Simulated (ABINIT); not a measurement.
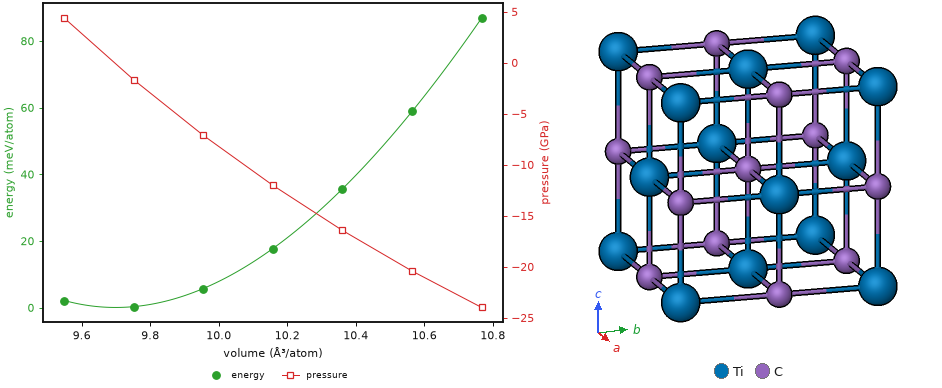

Plotted: energy and pressure against volume for TiC, space group Fm-3m (No. 225). The conventional cell is drawn beside the plot.

The given structure:
```xyz
2
Lattice="0.0000 2.1657 2.1657 2.1657 0.0000 2.1657 2.1657 2.1657 0.0000" Properties=species:S:1:pos:R:3 pbc="T T T"
Ti    0.0000    0.0000    0.0000
C     2.1657    2.1657    2.1657
```

Computed with ABINIT 10.8.3: plane-wave DFT, no spin polarisation; energies at scaled volumes of the given cell, shape and fractions fixed, counted from the fit's minimum, third-order Birch-Murnaghan fit. Level: LDA.

| setting | value |
| --- | --- |
| k mesh | 11×11×11 |
| occupations | Fermi–Dirac |
| smearing width | 0.05 eV |
| potentials | JTH PAW LDA v2.0 |
| wave cutoff | 707.5 eV |
| program settings | ecut fine grid 1306.15 eV |

Q: Give the fitted equation-of-state parameters.

A: A third-order Birch–Murnaghan fit gives V0 = 9.70 Å³/atom, B0 = 282 GPa and B′ = 4.1.

Q: What does the pressure do across the range?

A: It falls from 4.38 GPa at volume 9.55 Å³/atom to −24.00 GPa at 10.77 Å³/atom, and changes sign near 9.70 Å³/atom.

Keep in mind: pressures at fixed basis lie under the slope of the energies.

The computed values:

```
volume (Å³/atom)  energy (meV/atom)  pressure (GPa)
            9.55               2.10            4.38
            9.75               0.25           -1.68
            9.95               5.70           -7.13
           10.16              17.70          -12.03
           10.36              35.63          -16.45
           10.56              58.87          -20.43
           10.77              86.90          -24.00
```

The LDA equation of state behind this (2 atoms in its input) took 2.3 min (wall time) on one thread of Arm Neoverse V1. The command was `abinit run.abi > log 2>&1`. The host was shared with other jobs, which can slow a run.
